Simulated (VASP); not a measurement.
# The band structure of HfO₂, by element

HfO₂ (space group Fm3̄m, No. 225), a = 5.049 Å. Calculated in VASP with the PBE functional (9 × 9 × 9 k-points). The size of the dots shows how much of each state lies on each element, as shares of the weight projected on atoms.

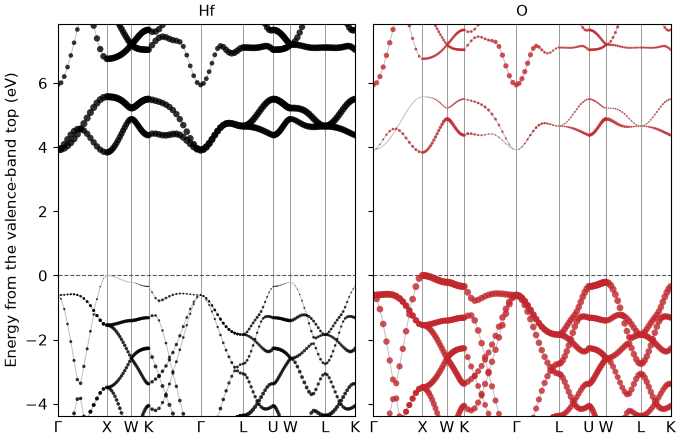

At the valence-band top, at X, nearly all of the weight lies on O. At the conduction-band bottom, at X, 82 % of the weight lies on Hf and 18 % on O. Both band edges lie at X on this path. The gap is 3.84 eV and direct on this path, to within 0.01 eV. Gaps from PBE tend to fall short of measured ones, often by a third or more. The run leaves out spin–orbit coupling, which for Hf splits and shifts bands noticeably. Pure HfO₂ takes this form only at high temperature.

Cost of the run (VASP, SCF and bands, PBE+D3(BJ), HfO2, 3 atoms, k-mesh 9×9×9, cutoff 520 eV): 55 s of wall time on 2 MPI ranks of Intel Xeon Platinum 8488C (Sapphire Rapids), shared host.
